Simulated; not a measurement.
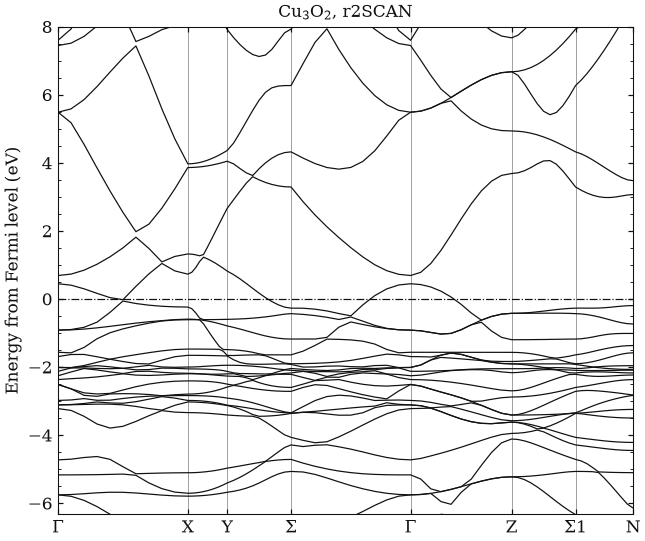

Band structure. Energies are counted from the Fermi level. The path runs straight from each named point to the next.

What lattice type does the k path imply?

Answer. A body-centred tetragonal lattice: the path Γ–X–Y–Σ–Γ–Z–Σ1–N runs through the special points of its Brillouin zone.

System: Cu3O2, space group I4/mmm, 5 atoms in the primitive cell.

```xyz
5
Lattice="-2.0230 2.0230 3.6736 2.0230 -2.0230 3.6736 2.0230 2.0230 -3.6736" Properties=species:S:1:pos:R:3 pbc="T T T"
Cu    0.0000    0.0000    0.0000
Cu    0.0000    2.0230    1.8368
Cu    2.0230    0.0000    1.8368
O     0.0000    2.0230    0.0000
O     2.0230    0.0000    0.0000
```

Computed with an electronic-structure code: r2SCAN, all-electron LAPW, no spin polarisation, no spin-orbit coupling, 9×9×9 k mesh, Fermi-Dirac smearing of 0.05 eV.

Does this material conduct, going by its bands?

Answer. A metal: bands cross the Fermi level along this path.

An odd number of electrons without spin polarisation forces a metal; a magnetic or distorted state may lie lower. The run has no spin polarisation, though such a crystal can be magnetic. Semilocal functionals often make such compounds metallic where correlation or magnetic order opens a gap, which also shifts bond lengths. The cell is at −5 GPa in this functional. The cell comes from a database of computed structures, and whether it is the stable form of this composition wasn't checked. Bands are joined in order of energy, so crossings between the computed points show as kinks or gaps. In reduced coordinates of the cell that was run, X is (0.5, −0.5, 0), Y is (0.5, −0.5, 0.152), Σ is (0.326, −0.326, 0.326), Z is (0.5, 0.5, −0.5), Σ1 is (0.674, 0.326, −0.326) and N is (0.5, 0, 0).

The r2SCAN band structure behind this (5 atoms in its input) took 33 s of wall time on 4 threads of Arm Neoverse V2, with a peak memory of 1 GiB. The command was `dft run input.yaml --threads 4 --pin off --max-ram 12288MiB --backend cpu --events-out ev --progress --plain --runs-dir out`. The host was shared, and the program was a development build.
